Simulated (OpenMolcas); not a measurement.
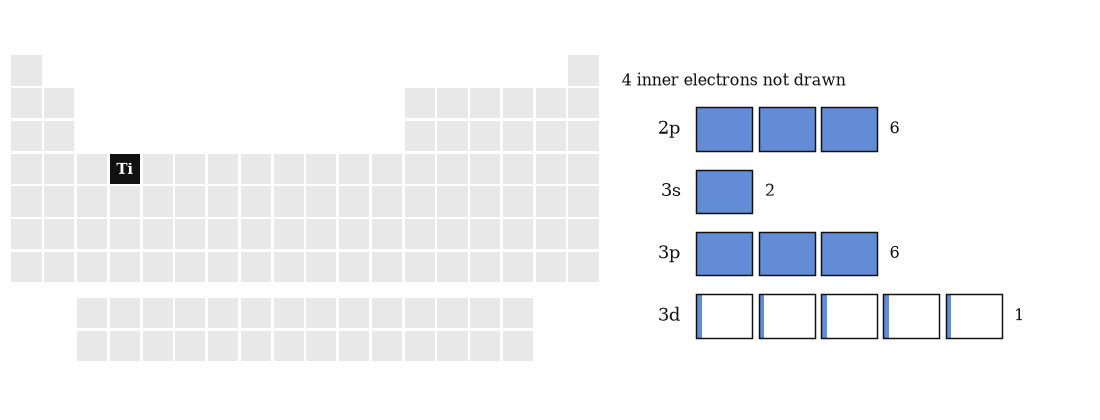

Figure 1. Left, the place of titanium in the periodic table; right, the outer shells of the leading configuration of the lowest level: a box for each of the 2l + 1 orbitals, shaded by the share of the shell that is filled, with the electron count at the right.

**Ti³⁺: multiconfigurational calculation**

- system: Ti³⁺, among 4 point charges of −1 e at 1.72 Å, tetrahedron (Td), whose field is part of the energies.
- method: state-averaged SS-CASPT2, IPEA shift 0.25, imaginary shift 0.1 hartree, closed shells 3s 3p correlated, active space 1 electron in the shell 3d, basis ANO-RCC-VTZP, DKH2 scalar Hamiltonian, spin-orbit coupling by RASSI with atomic mean-field integrals (OpenMolcas)

**Input**
```
&GATEWAY
Coord
1

Ti 0.0 0.0 0.0
Basis=ANO-RCC-VTZP
Group=NoSym
NoMove
AngMom=0.0 0.0 0.0
AMFI
XField
4 Angstrom 0
0.993042 0.993042 0.993042 -1.000000
0.993042 -0.993042 -0.993042 -1.000000
-0.993042 0.993042 -0.993042 -1.000000
-0.993042 -0.993042 0.993042 -1.000000
&SEWARD
&RASSCF
FileOrb=start.orb
Symmetry=1
Spin=2
nActEl=1 0 0
Inactive=9
Ras2=5
CIRoot=5 5 1
SDav=5
CIMx=300
Iter=120 100
PrWF=0.3
OrbListing=Nothing
MaxOrb=0
>>> COPY $Project.JobIph JOB001
&RASSI
NrOfJobIphs=1 5
1 2 3 4 5
IphNames
JOB001
EJob
SpinOrbit
DIPRint=1.0
SOCoupling=1000.0
Subsets=2
Property=9
'ANGMOM' 1 'ANGMOM' 2 'ANGMOM' 3 'MLTPL  1' 1 'MLTPL  1' 2 'MLTPL  1' 3
'AMFI' 1 'AMFI' 2 'AMFI' 3
SOProperty=3
'ANGMOM' 1 'ANGMOM' 2 'ANGMOM' 3
>>> COPY JOB001 $Project.JobIph
&CASPT2
Multistate=5 1 2 3 4 5
NoMult
Frozen=5
IPEA=0.25
Imaginary=0.1
MaxIter=60
WThr=0.0 0.3 0.05
PrWF=0.5
NoMix
```

The file start.orb holds starting orbitals from an earlier step. A driver script formed the levels outside the program, from RASSI's spin-orbit matrix and the CASPT2 energies (for multi-state variants, the effective Hamiltonian), averaged over the components of each term or state. The log and the time are those of the CASPT2 step.

Launched with:
```bash
OMP_NUM_THREADS=1 MOLCAS_MEM=1689 MOLCAS_PROJECT=a pymolcas a.inp > a.log  # once for each step of the input, in one work folder
```

**The program's output (extracts)**
```
--- CASPT2 ---
Orbital specifications:
      -----------------------

      Symmetry species                           1
                                                 a
      Frozen orbitals                            5
      Inactive orbitals                          4
      Active orbitals                            5
      Secondary orbitals                        45
      Deleted orbitals                           0
      Number of basis functions                 59
Type of calculation                        SS-CASPT2
      Fock operator                              state-specific
      IPEA shift                                 0.25
      Real shift                                 0.00
      Imaginary shift                            0.10
      The input orbitals will be transformed to quasi-canonical
Reference energy:        -854.7874436584
      E2 (Non-variational):      -0.2686126627
      Shift correction:          -0.0000876511
      E2 (Variational):          -0.2687003138
      Total energy:            -855.0561439723
      Residual norm:              0.0000000519
      Reference weight:           0.95716
      Contributions to the CASPT2 correlation energy
      Active & Virtual Only:          0.0000000001
      One Inactive Excited:          -0.0544861938
      Two Inactive Excited:          -0.2141264689
Reference energy:        -854.7874436584
      E2 (Non-variational):      -0.2685772284
      Shift correction:          -0.0000875631
      E2 (Variational):          -0.2686647915
      Total energy:            -855.0561084499
      Residual norm:              0.0000000511
      Reference weight:           0.95718
      Contributions to the CASPT2 correlation energy
      Active & Virtual Only:          0.0000000001
      One Inactive Excited:          -0.0544491396
      Two Inactive Excited:          -0.2141280888
::    CASPT2 Root  1     Total energy:   -855.05614397
::    CASPT2 Root  2     Total energy:   -855.05610845
::    CASPT2 Root  3     Total energy:   -855.04459746
::    CASPT2 Root  4     Total energy:   -855.04459751
::    CASPT2 Root  5     Total energy:   -855.04407915
```

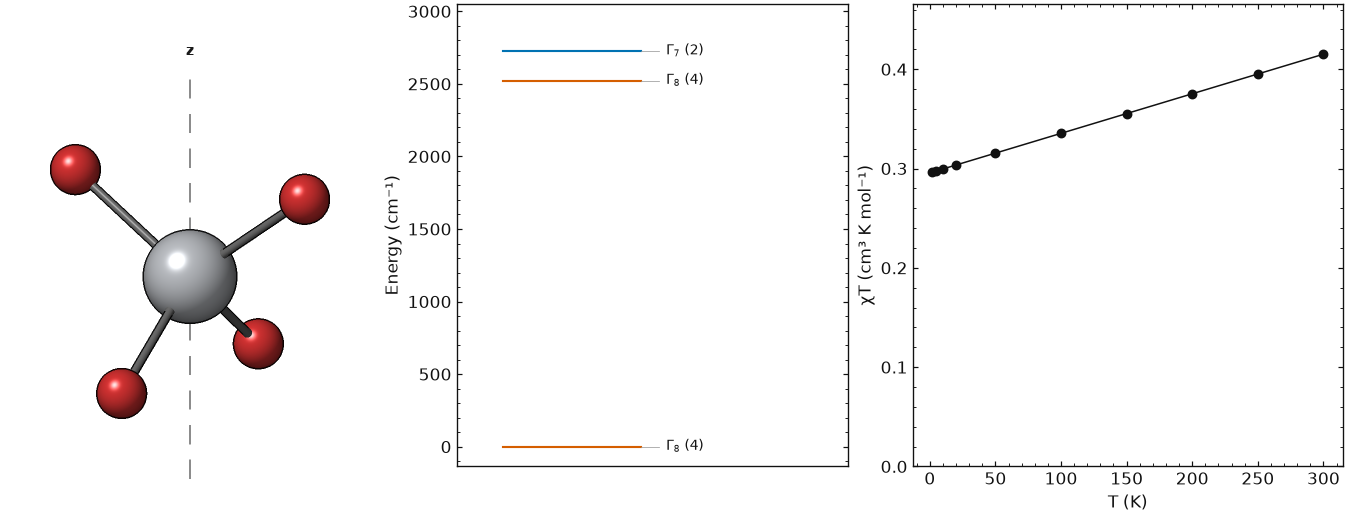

Figure 2. Ti³⁺ (3d) among 4 point charges of −1 e at 1.72 Å, arranged as: tetrahedron (Td), with its levels and susceptibility. Labels give the representation in O, Td, D4 or D3 as the site allows (double group for half-integer spin) where it could be assigned and, in brackets, the degeneracy; spin-free states, where drawn, share the zero of the spin-orbit levels. Powder susceptibility by Van Vleck's formula. The ground level is Γ₈, 4-fold degenerate, 100 % from states of spin multiplicity 2. The next level lies at 2,520 cm⁻¹ (Γ₈). χT is 0.296 cm³ K mol⁻¹ at 2 K and 0.415 at 300 K, an effective moment of 1.82 μB.

**Summary**

- outcome: converged
- energy of the lowest spin-free term: −855.05613 hartree
- energy of the lowest spin-orbit level: −855.05618 hartree
- CASPT2 correlation energy: −0.2687 hartree
- largest spread among components of a term: 113.8 cm⁻¹
- lowest reference weight: 0.957
- hardware: 1 thread of Intel Xeon Gold (Sapphire Rapids), 64 GiB of memory available, shared host
- wall time: 0.87 s

**Notes**

The components of ²T2, which symmetry makes degenerate, are split by 114 cm⁻¹ in CASPT2. This is an artefact; the levels of such states rest on averages and are uncertain by about as much. Limits: point charges lack covalency, field too small at true ligand charges.
